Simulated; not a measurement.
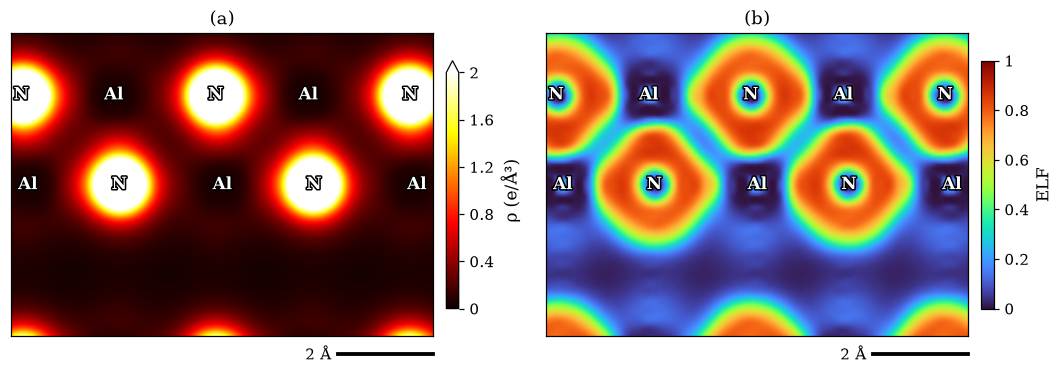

AlN. (a) valence charge density (pseudo); (b) electron localisation function on the (001) plane of the conventional cell.

Space group Pnnm; a point of a scan over the structure, not its minimum; a structure from a database of computed crystals, not necessarily the ambient phase; not relaxed (largest force 1.0 eV/Å); PAW files of the earlier set (soft_1).

Method: DFT LDA, scalar-relativistic, plane waves, PAW.

Describe what can be read from this map.

The section cuts through Al and N sites.
Al–N (1.90 Å): ρ is about 0.67 e/Å³ halfway; the ELF peaks at about 0.85 in the valence shell of N, 0.7 Å from its nucleus, and is about 0.85 at the midpoint.
Al–N (1.94 Å): the density is about 0.62 e/Å³ at the midpoint; the ELF peaks at about 0.85 in the valence shell of N, 0.7 Å from its nucleus, and is about 0.80 at the midpoint.
Al–N (2.16 Å): ρ at the midpoint is about 0.4 e/Å³; the ELF peaks at about 0.85 in the valence shell of N, 0.8 Å from its nucleus, and is about 0.70 at the midpoint.
Between the atoms the lowest density in this plane is 0.04 e/Å³.

Does the calculation make it a metal, or give it a gap?

It is gapped, with a Kohn–Sham gap of 3.6 eV on the k-point mesh (the band edges may lie off the mesh, which would make the gap smaller).

Time and hardware: the LDA single point behind this (8 atoms in its input) needed 13 s (wall time) on 2 threads of Arm Neoverse N1, with a peak memory of 0.4 GiB. The command was `dft run input.yaml --threads 2 --pin off --max-ram 4096MiB --backend cpu --events-out ev --progress --plain --runs-dir out`. The host was shared, so the time is rough. The program was a development build.
